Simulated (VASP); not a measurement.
# Y3B: a set of VASP runs, part 2 of 6

Aim: see what Y3B gives as the level of theory, the job and the settings change. The cell is invented: it takes the structure of a Materials Project entry for GdY3 (space group 221 there), with some of its atoms replaced by other elements, volume scaled by an estimate. It may not be a known or stable phase.

VASP 6.6.1, plane waves and PAW; the level of theory is named at each step.

Still holding for the runs below: The k-mesh is coarse for a metal.

So far. Step 2 (Relaxation of the start cell): It ends with forces that vanish by symmetry and a pressure of -0.04 GPa. Step 3 (Second relaxation): It ends with forces that vanish by symmetry and a pressure of -0.04 GPa. The volume moved by under 0.01 %: the run met its threshold at the first step.

## Step 4: Reference run

Level of this step: PBE; plane waves and PAW (Y_sv, B); invented cell (VASP).

A single point writes out density, ELF and potential.

File INCAR:

```
SYSTEM = Y3B
PREC = Accurate
ENCUT = 420
EDIFF = 1E-06
NELM = 100
ISMEAR = -1
SIGMA = 0.05
LREAL = .FALSE.
ALGO = Normal
GGA = PE
NBANDS = 24
LORBIT = 11
LWAVE = .FALSE.
LCHARG = .TRUE.
ISIF = 2
LELF = .TRUE.
LVHAR = .TRUE.
```

File POSCAR:

```
Y3B
1.0
    4.4941642209      0.0000000000      0.0000000000
    0.0000000000      4.4941642209      0.0000000000
    0.0000000000      0.0000000000      4.4941642209
Y B
3 1
Direct
    0.5000000000      0.0000000000      0.5000000000
    0.0000000000      0.5000000000      0.5000000000
    0.5000000000      0.5000000000      0.0000000000
    0.0000000000      0.0000000000      0.0000000000
```

File KPOINTS:

```
Automatic mesh
0
Gamma
5 5 5
0 0 0
```

Potentials, in the order of the species: Y_sv and B (PBE family, release 64).

Command:

```bash
> mpirun -np 2 vasp_std
```

The program printed:

```text
[banner, memory and clock lines left out]
running    2 mpi-ranks, on    1 nodes
 distrk:  each k-point on    2 cores,    1 groups
 distr:  one band on    1 cores,    2 groups

 POSCAR found type information on POSCAR Y B
 POSCAR found :  2 types and       4 ions
 LDA part: xc-table for (Slater+PW92), standard interpolation
 POSCAR, INCAR and KPOINTS ok, starting setup
 FFT: planning ... GRIDC
 FFT: planning ... GRID_SOFT
 FFT: planning ... GRID
 WAVECAR not read
 entering main loop
       N       E                     dE             d eps       ncg     rms          rms(c)
[... 1 cycle as in an earlier step ...]
DAV:   2    -0.967922830780E+01   -0.16348E+03   -0.15994E+03   560   0.299E+02
DAV:   3    -0.251084212985E+02   -0.15429E+02   -0.14948E+02   880   0.528E+01
DAV:   4    -0.256454511913E+02   -0.53703E+00   -0.53508E+00   640   0.111E+01
DAV:   5    -0.256577939357E+02   -0.12343E-01   -0.12341E-01   744   0.152E+00    0.381E+01
DAV:   6    -0.241204321313E+02    0.15374E+01   -0.10111E+01   592   0.941E+00    0.283E+01
DAV:   7    -0.240569462191E+02    0.63486E-01   -0.15959E+00   696   0.485E+00    0.115E+01
DAV:   8    -0.240789088711E+02   -0.21963E-01   -0.15181E-01   680   0.199E+00    0.136E+00
DAV:   9    -0.240765832580E+02    0.23256E-02   -0.38450E-02   656   0.964E-01    0.448E-01
DAV:  10    -0.240760790982E+02    0.50416E-03   -0.20594E-03   664   0.269E-01    0.224E-01
DAV:  11    -0.240757659019E+02    0.31320E-03   -0.96640E-04   672   0.108E-01    0.158E-01
DAV:  12    -0.240757451384E+02    0.20763E-04   -0.27402E-04   664   0.104E-01    0.353E-02
DAV:  13    -0.240757479477E+02   -0.28093E-05   -0.16940E-05   744   0.222E-02    0.828E-03
DAV:  14    -0.240757465304E+02    0.14173E-05   -0.99103E-06   528   0.857E-03    0.165E-03
DAV:  15    -0.240757465099E+02    0.20415E-07   -0.28478E-07   416   0.268E-03
   1 F= -.24075747E+02 E0= -.24058579E+02  d E =-.343347E-01
```

Run time: 5.2 s. Hardware: 2 MPI ranks of Intel Xeon 6975P-C (Granite Rapids), shared host; peak memory 0.28 GiB.

OUTCAR, selected parts (step 4):

```text
The static configuration has the point symmetry O_h .

 Found     10 irreducible k-points:

   NELECT =      36.0000    total number of electrons

 E-fermi :   3.9711

  Total       -0.0247539     -0.0247539     -0.0247539     -0.0000000     -0.0000000      0.0000000
  in kB       -0.4369259     -0.4369259     -0.4369259     -0.0000000     -0.0000000      0.0000000
  external PRESSURE =      -0.4369259 kB  Pullay stress =       0.0000000 kB

  FREE ENERGIE OF THE ION-ELECTRON SYSTEM (eV)
  ---------------------------------------------------
  free  energy   TOTEN  =       -24.0757465099 eV

  energy  without entropy=      -24.0414117989  energy(sigma->0) =      -24.05857915

[... 17 parts as in an earlier step ...]
```

Numbers from this step:

```
SCF cycles : 15
```

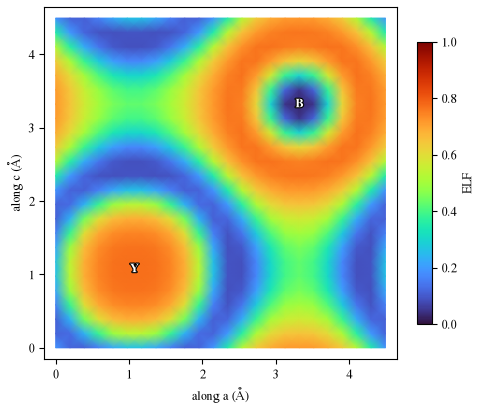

ELF in the ac plane at fractional y = 0.000, with atoms of Y and B within 0.2 Å of it. It is the smooth field of the valence electrons, not physical close to the nuclei. The map starts off the cell's origin, so that atoms lie inside it.

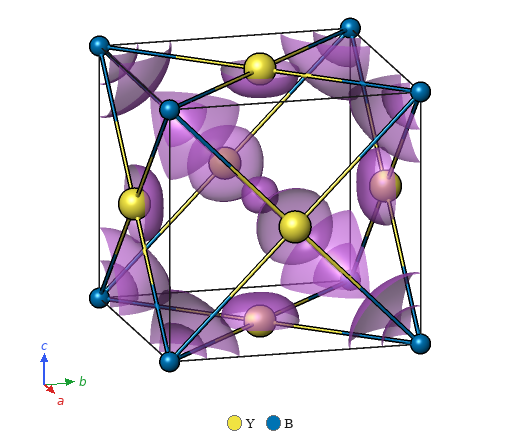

Surface of ELF = 0.69.

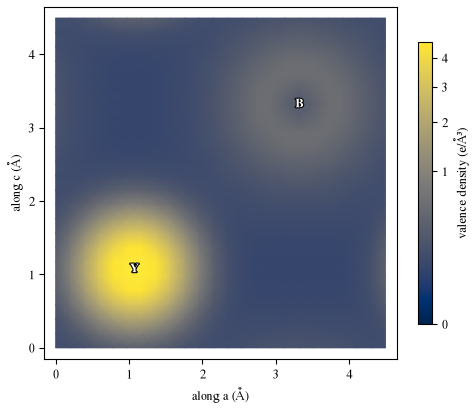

Valence density in the ac plane at fractional y = 0.000, with atoms of Y and B within 0.2 Å of it. It is the smooth field of the valence electrons, not physical close to the nuclei. The map starts off the cell's origin, so that atoms lie inside it. The colour scale is stretched toward low values.

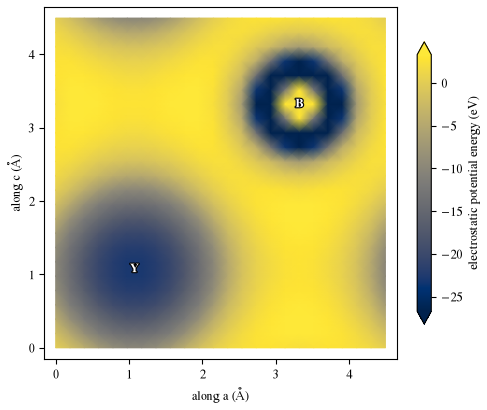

Electrostatic potential energy in the ac plane at fractional y = 0.000, with atoms of Y and B within 0.2 Å of it. With pseudopotentials it is smooth inside the atoms' cores, unlike the true potential. The map starts off the cell's origin, so that atoms lie inside it.

In this run the pressure is -0.04 GPa, small enough to go on.

## Step 5: Volume scan with BLYP, volume scale 0.94

This step: BLYP, spin-polarised from a ferrimagnetic start; plane waves and PAW (Y_sv, B); invented cell (VASP 6.6.1).

An equation of state needs energies on both sides of the minimum, all on one mesh and cutoff. BLYP comes from molecular chemistry and underbinds dense solids.

File INCAR:

```
SYSTEM = Y3B
PREC = Accurate
ENCUT = 420
EDIFF = 1E-06
NELM = 100
ISMEAR = 0
SIGMA = 0.05
LREAL = .FALSE.
ALGO = Normal
GGA = B5
ALDAX = 1
AGGAX = 1
AGGAC = 1
ALDAC = 0
NBANDS = 26
ISPIN = 2
MAGMOM = 0.48 -0.34 0.25 0
LMAXMIX = 4
LORBIT = 11
LWAVE = .FALSE.
LCHARG = .FALSE.
KPAR = 2
ISIF = 2
```

File POSCAR:

```
Y3B
1.0
    4.4024208411      0.0000000000      0.0000000000
    0.0000000000      4.4024208411      0.0000000000
    0.0000000000      0.0000000000      4.4024208411
Y B
3 1
Direct
    0.5000000000      0.0000000000      0.5000000000
    0.0000000000      0.5000000000      0.5000000000
    0.5000000000      0.5000000000      0.0000000000
    0.0000000000      0.0000000000      0.0000000000
```

KPOINTS is that of step 4.

Command:

```bash
> mpirun -np 2 vasp_std
```

The program printed:

```text
[banner, memory and clock lines left out]
running    2 mpi-ranks, on    1 nodes
 distrk:  each k-point on    1 cores,    2 groups
 distr:  one band on    1 cores,    1 groups

 POSCAR found type information on POSCAR Y B
 POSCAR found :  2 types and       4 ions
|                                                                             |
|               ----> ADVICE to this user running VASP <----                  |
|                                                                             |
|     You enforced a specific xc type in the INCAR file but a different       |
|     [... a line on the potential file left out ...]
|     I HOPE YOU KNOW WHAT YOU ARE DOING!                                     |
|                                                                             |

 LDA part: xc-table for (Slater(with rela. corr.)+VWN5), standard interpolation
 POSCAR, INCAR and KPOINTS ok, starting setup
 FFT: planning ... GRIDC
 FFT: planning ... GRID_SOFT
 FFT: planning ... GRID
 WAVECAR not read
 entering main loop
       N       E                     dE             d eps       ncg     rms          rms(c)
DAV:   1     0.159356183062E+03    0.15936E+03   -0.16088E+04  2808   0.115E+03
DAV:   2    -0.597448929962E+01   -0.16533E+03   -0.16072E+03  3168   0.288E+02
DAV:   3    -0.215795413112E+02   -0.15605E+02   -0.15229E+02  5108   0.512E+01
DAV:   4    -0.221224583733E+02   -0.54292E+00   -0.53819E+00  3742   0.105E+01
DAV:   5    -0.221357443607E+02   -0.13286E-01   -0.13276E-01  4262   0.146E+00    0.386E+01
DAV:   6    -0.203754153787E+02    0.17603E+01   -0.12143E+01  3502   0.999E+00    0.292E+01
DAV:   7    -0.203607769709E+02    0.14638E-01   -0.17469E+00  4090   0.457E+00    0.139E+01
DAV:   8    -0.204044482623E+02   -0.43671E-01   -0.15652E-01  4196   0.209E+00    0.211E+00
DAV:   9    -0.204000222752E+02    0.44260E-02   -0.42440E-02  3936   0.757E-01    0.127E+00
DAV:  10    -0.203988855086E+02    0.11368E-02   -0.68404E-03  3870   0.464E-01    0.346E-01
DAV:  11    -0.203984726784E+02    0.41283E-03   -0.15279E-03  4136   0.188E-01    0.126E-01
DAV:  12    -0.203983644884E+02    0.10819E-03   -0.11704E-03  4168   0.115E-01    0.614E-02
DAV:  13    -0.203983552378E+02    0.92506E-05   -0.11593E-04  4186   0.473E-02    0.220E-02
DAV:  14    -0.203983552944E+02   -0.56554E-07   -0.11611E-05  3926   0.145E-02    0.847E-03
DAV:  15    -0.203983568544E+02   -0.15600E-05   -0.20036E-06  2788   0.704E-03    0.929E-03
DAV:  16    -0.203983570642E+02   -0.20980E-06   -0.10081E-06  2040   0.506E-03
   1 F= -.20398357E+02 E0= -.20397741E+02  d E =-.123193E-02  mag=    -0.0000
```

Elapsed: 26 s, on 2 MPI ranks; peak memory 0.45 GiB; 50 s of CPU time.

Parts of OUTCAR (step 5):

```text
   k-points           NKPTS =     27   k-points in BZ     NKDIM =     27   number of bands    NBANDS=     26

   ENCUT  =  420.0 eV  30.87 Ry    5.56 a.u.   7.36  7.36  7.36*2*pi/ulx,y,z

   NELECT =      36.0000    total number of electrons

 E-fermi :   4.8220

 spin component 1
 k-point     1 :       0.0000    0.0000    0.0000
  band No.  band energies     occupation
    ...
     15       3.7996      1.00000
     16       3.7997      1.00000
     17       3.8584      1.00000
     18       3.8584      1.00000
     19       3.8584      1.00000
     20       5.4222      0.00000
     21       5.4222      0.00000
     22       5.4222      0.00000
     23       7.9886      0.00000
     24       8.5883      0.00000
    ...

 k-point     2 :       0.2000    0.0000    0.0000
  band No.  band energies     occupation
    ...
     15       3.1260      1.00000
     16       3.8738      1.00000
     17       3.8738      1.00000
     18       4.0080      1.00000
     19       4.2699      1.00000
     20       5.4983      0.00000
     21       5.4983      0.00000
     22       5.5968      0.00000
     23       8.1156      0.00000
     24       8.7519      0.00000
    ...

  Total        3.4758195      3.4757577      3.4757715      0.0000000      0.0000000      0.0000000
  in kB       65.2669222     65.2657604     65.2660212      0.0000000      0.0000000      0.0000000
  external PRESSURE =      65.2662346 kB  Pullay stress =       0.0000000 kB

 POSITION                                       TOTAL-FORCE (eV/Angst)
 -----------------------------------------------------------------------------------
      2.20121      0.00000      2.20121         0.000000      0.000000      0.000000
      0.00000      2.20121      2.20121         0.000000      0.000000      0.000000
      2.20121      2.20121      0.00000         0.000000      0.000000      0.000000
      0.00000      0.00000      0.00000         0.000000      0.000000      0.000000
 -----------------------------------------------------------------------------------
    total drift:                                0.000000      0.000000     -0.000000

  FREE ENERGIE OF THE ION-ELECTRON SYSTEM (eV)
  ---------------------------------------------------
  free  energy   TOTEN  =       -20.3983570642 eV

  energy  without entropy=      -20.3971251374  energy(sigma->0) =      -20.39774110

 magnetization (x)
# of ion       s       p       d       f       tot
--------------------------------------------------
    1        0.000   0.000   0.000   0.000   0.000
    2       -0.000  -0.000  -0.000  -0.000  -0.000
    3        0.000   0.000   0.000   0.000   0.000
    4       -0.000   0.000   0.000   0.000   0.000
--------------------------------------------------
tot          0.000   0.000   0.000   0.000   0.000

[... 2 parts as in an earlier step ...]

[... 18 further parts left out ...]
```

The PAW data sets were made with PBE, which is usual practice but a small mismatch for other functionals. The scan keeps the cell's shape and the fractional positions fixed.

Numbers from this step:

| Property | Result |
| --- | --- |
| SCF cycles | 16 |
| bands | 26 |
| irreducible k-points | 27 |
| symmetry operations | 8 |
| free energy (TOTEN) | -20.40 eV |
| energy at zero smearing | -20.40 eV |
| Fermi energy | 4.822 eV |
| pressure | 6.527 GPa |

The spin moment in the PAW sphere vanishes on all atoms.

The pressure here is 6.53 GPa.

## Step 6: Volume scan with BLYP, volume scale 0.96

INCAR is that of step 5.

File POSCAR:

```
Y3B
1.0
    4.4334248262      0.0000000000      0.0000000000
    0.0000000000      4.4334248262      0.0000000000
    0.0000000000      0.0000000000      4.4334248262
Y B
3 1
Direct
    0.5000000000      0.0000000000      0.5000000000
    0.0000000000      0.5000000000      0.5000000000
    0.5000000000      0.5000000000      0.0000000000
    0.0000000000      0.0000000000      0.0000000000
```

KPOINTS is that of step 5.

Command:

```bash
> mpirun -np 2 vasp_std
```

The program printed:

```text
[banner, memory and clock lines left out]
running    2 mpi-ranks, on    1 nodes
 distrk:  each k-point on    1 cores,    2 groups
 distr:  one band on    1 cores,    1 groups

 POSCAR found type information on POSCAR Y B
 POSCAR found :  2 types and       4 ions
 [... a notice as in an earlier step ...]

 LDA part: xc-table for (Slater(with rela. corr.)+VWN5), standard interpolation
 POSCAR, INCAR and KPOINTS ok, starting setup
 FFT: planning ... GRIDC
 FFT: planning ... GRID_SOFT
 FFT: planning ... GRID
 WAVECAR not read
 entering main loop
       N       E                     dE             d eps       ncg     rms          rms(c)
DAV:   1     0.158971125396E+03    0.15897E+03   -0.15976E+04  2808   0.115E+03
DAV:   2    -0.596881027766E+01   -0.16494E+03   -0.16001E+03  3210   0.288E+02
DAV:   3    -0.216279247561E+02   -0.15659E+02   -0.15282E+02  5146   0.511E+01
DAV:   4    -0.222026318536E+02   -0.57471E+00   -0.56843E+00  3654   0.108E+01
DAV:   5    -0.222193376841E+02   -0.16706E-01   -0.16639E-01  4410   0.161E+00    0.378E+01
DAV:   6    -0.204628141735E+02    0.17565E+01   -0.12517E+01  3512   0.100E+01    0.288E+01
DAV:   7    -0.204290007409E+02    0.33813E-01   -0.17341E+00  4092   0.453E+00    0.140E+01
DAV:   8    -0.204702792923E+02   -0.41279E-01   -0.16007E-01  4128   0.212E+00    0.204E+00
DAV:   9    -0.204655374401E+02    0.47419E-02   -0.45892E-02  3924   0.766E-01    0.125E+00
DAV:  10    -0.204645234252E+02    0.10140E-02   -0.68933E-03  3888   0.458E-01    0.357E-01
DAV:  11    -0.204641046951E+02    0.41873E-03   -0.14168E-03  4122   0.179E-01    0.144E-01
DAV:  12    -0.204639625854E+02    0.14211E-03   -0.13287E-03  4152   0.123E-01    0.596E-02
DAV:  13    -0.204639568925E+02    0.56929E-05   -0.12864E-04  4204   0.489E-02    0.232E-02
DAV:  14    -0.204639567444E+02    0.14818E-06   -0.10795E-05  3952   0.143E-02    0.864E-03
DAV:  15    -0.204639584626E+02   -0.17182E-05   -0.16802E-06  2568   0.686E-03    0.928E-03
DAV:  16    -0.204639587361E+02   -0.27348E-06   -0.95503E-07  1924   0.527E-03
   1 F= -.20463959E+02 E0= -.20463334E+02  d E =-.124996E-02  mag=     0.0000
```

Wall time 26 s (2 MPI ranks); peak memory 0.45 GiB; 50 s of CPU time.

Parts of OUTCAR (step 6):

```text
   ENCUT  =  420.0 eV  30.87 Ry    5.56 a.u.   7.41  7.41  7.41*2*pi/ulx,y,z

   NELECT =      36.0000    total number of electrons

 E-fermi :   4.6968

 spin component 1
 k-point     1 :       0.0000    0.0000    0.0000
  band No.  band energies     occupation
    ...
     15       3.7088      1.00000
     16       3.7089      1.00000
     17       3.7752      1.00000
     18       3.7753      1.00000
     19       3.7753      1.00000
     20       5.2780      0.00000
     21       5.2780      0.00000
     22       5.2780      0.00000
     23       7.7118      0.00000
     24       8.4038      0.00000
    ...

 k-point     2 :       0.2000    0.0000    0.0000
  band No.  band energies     occupation
    ...
     15       3.0325      1.00000
     16       3.7812      1.00000
     17       3.7812      1.00000
     18       3.9219      1.00000
     19       4.1678      1.00000
     20       5.3599      0.00000
     21       5.3599      0.00000
     22       5.4533      0.00000
     23       7.9462      0.00000
     24       8.4719      0.00000
    ...

  Total        2.7212233      2.7211426      2.7211959     -0.0000000      0.0000000      0.0000000
  in kB       50.0330207     50.0315359     50.0325165     -0.0000000      0.0000000      0.0000000
  external PRESSURE =      50.0323577 kB  Pullay stress =       0.0000000 kB

 POSITION                                       TOTAL-FORCE (eV/Angst)
 -----------------------------------------------------------------------------------
      2.21671      0.00000      2.21671         0.000000      0.000000      0.000000
      0.00000      2.21671      2.21671         0.000000      0.000000      0.000000
      2.21671      2.21671      0.00000         0.000000      0.000000      0.000000
      0.00000      0.00000      0.00000         0.000000      0.000000      0.000000
 -----------------------------------------------------------------------------------
    total drift:                                0.000000      0.000000     -0.000000

  FREE ENERGIE OF THE ION-ELECTRON SYSTEM (eV)
  ---------------------------------------------------
  free  energy   TOTEN  =       -20.4639587361 eV

  energy  without entropy=      -20.4627087722  energy(sigma->0) =      -20.46333375

 magnetization (x)
# of ion       s       p       d       f       tot
--------------------------------------------------
    1       -0.000   0.000   0.000   0.000   0.000
    2        0.000  -0.000  -0.000  -0.000  -0.000
    3       -0.000   0.000   0.000   0.000   0.000
    4        0.000   0.000   0.000   0.000   0.000
--------------------------------------------------
tot         -0.000   0.000  -0.000   0.000   0.000

[... 4 parts as in an earlier step ...]

[... 17 further parts left out ...]
```

This step gave:

| Property | Result |
| --- | --- |
| free energy (TOTEN) | -20.46 eV |
| energy at zero smearing | -20.46 eV |
| Fermi energy | 4.697 eV |
| pressure | 5.003 GPa |

The pressure falls from 6.53 to 5.00 GPa.

The run ends at a pressure of 5.00 GPa.

## Step 7: Volume scan with BLYP, volume scale 0.98

INCAR is that of step 6.

File POSCAR:

```
Y3B
1.0
    4.4640011361      0.0000000000      0.0000000000
    0.0000000000      4.4640011361      0.0000000000
    0.0000000000      0.0000000000      4.4640011361
Y B
3 1
Direct
    0.5000000000      0.0000000000      0.5000000000
    0.0000000000      0.5000000000      0.5000000000
    0.5000000000      0.5000000000      0.0000000000
    0.0000000000      0.0000000000      0.0000000000
```

KPOINTS is that of step 6.

Command:

```bash
> mpirun -np 2 vasp_std
```

The program printed:

```text
[... set-up lines as in an earlier step ...]
 entering main loop
       N       E                     dE             d eps       ncg     rms          rms(c)
DAV:   1     0.158218397989E+03    0.15822E+03   -0.15960E+04  2808   0.115E+03
DAV:   2    -0.615031760028E+01   -0.16437E+03   -0.15916E+03  3212   0.285E+02
DAV:   3    -0.216718453028E+02   -0.15522E+02   -0.15116E+02  5124   0.507E+01
DAV:   4    -0.222719904693E+02   -0.60015E+00   -0.59491E+00  3744   0.108E+01
[...]
DAV:  12    -0.205130797052E+02    0.18154E-03   -0.17360E-03  4078   0.140E-01    0.649E-02
DAV:  13    -0.205130721917E+02    0.75135E-05   -0.17678E-04  4106   0.545E-02    0.235E-02
DAV:  14    -0.205130726729E+02   -0.48124E-06   -0.83291E-06  3990   0.141E-02
   1 F= -.20513073E+02 E0= -.20512415E+02  d E =-.131532E-02  mag=     0.0001
```

The job ended after 24 s (2 MPI ranks; peak memory 0.45 GiB; 45 s of CPU time).

OUTCAR, selected parts (step 7):

```text
  Total        2.0026057      2.0022943      2.0023576     -0.0000000      0.0000000      0.0000000
  in kB       36.0689197     36.0633109     36.0644512     -0.0000000      0.0000000      0.0000000
  external PRESSURE =      36.0655606 kB  Pullay stress =       0.0000000 kB

 POSITION                                       TOTAL-FORCE (eV/Angst)
 -----------------------------------------------------------------------------------
      2.23200      0.00000      2.23200         0.000000      0.000000      0.000000
      0.00000      2.23200      2.23200         0.000000      0.000000      0.000000
      2.23200      2.23200      0.00000         0.000000      0.000000      0.000000
      0.00000      0.00000      0.00000         0.000000      0.000000      0.000000
 -----------------------------------------------------------------------------------
    total drift:                                0.000000      0.000000     -0.000000

  FREE ENERGIE OF THE ION-ELECTRON SYSTEM (eV)
  ---------------------------------------------------
  free  energy   TOTEN  =       -20.5130726729 eV

  energy  without entropy=      -20.5117573512  energy(sigma->0) =      -20.51241501

 magnetization (x)
# of ion       s       p       d       f       tot
--------------------------------------------------
    1       -0.000  -0.000  -0.000  -0.000  -0.000
    2        0.000  -0.000   0.000  -0.000   0.000
    3       -0.000  -0.000  -0.000  -0.000  -0.000
    4       -0.000  -0.000   0.000   0.000  -0.000
--------------------------------------------------
tot         -0.000  -0.000  -0.000  -0.000  -0.000

[... 1 part as in an earlier step ...]

[... 2 further parts left out ...]
[key lines of the parts left out:]
E-fermi :   4.5760
```

The pressure falls from 5.00 to 3.61 GPa.

The run ends at a pressure of 3.61 GPa.

[end of part 2 of 6]

[Lines on the potential files, build, host, timing and source positions are cut from VASP's logs without a mark.]

[Logs are printed without paths, hosts, clocks, repeated set-up lines and the standing remarks that a program may print on its own settings, such as how far it seeks lower states.]

[Hosts, paths, dates, database ids (printed as entryN), source tags and the programs' standing remarks are cut or masked in the printed files.]

[A measured line is paired with the nearest computed mode of its activity, which favours agreement.]

[In band tables of VASP the shares of atoms and orbitals are scaled to a sum of 1 inside the atoms' spheres.]
